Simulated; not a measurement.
# Heat capacity of MgTl from its phonons

MgTl, cubic, space group Pm3̄m (No. 221), a = 3.622 Å. The phonons behind the curve were computed with PBEsol from force constants that density-functional perturbation theory gave on 4 × 4 × 4 wavevectors (a plane-wave cutoff of 420 eV and 12 × 12 × 12 k-points), at the computed lattice constants.

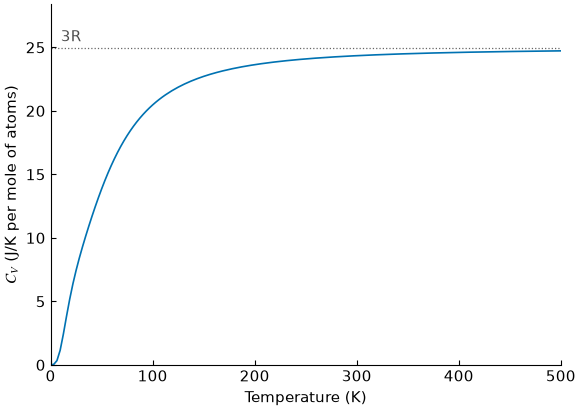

At 300 K the heat capacity is 24.3 J/K per mole of atoms, 98 % of the classical 3R = 24.9. It passes half of the classical value at 44 K. The highest phonon frequency is 176 cm⁻¹, which corresponds to 253 K: far below that temperature the stiffest modes are hardly excited. All of this is harmonic, at constant volume.

Measured cost: 4.7 min on 4 threads of Arm Neoverse V2, shared host (DFPT phonons, PBEsol, MgTl, 2 atoms, k-mesh 12×12×12, cutoff 420 eV, q-mesh 4×4×4).
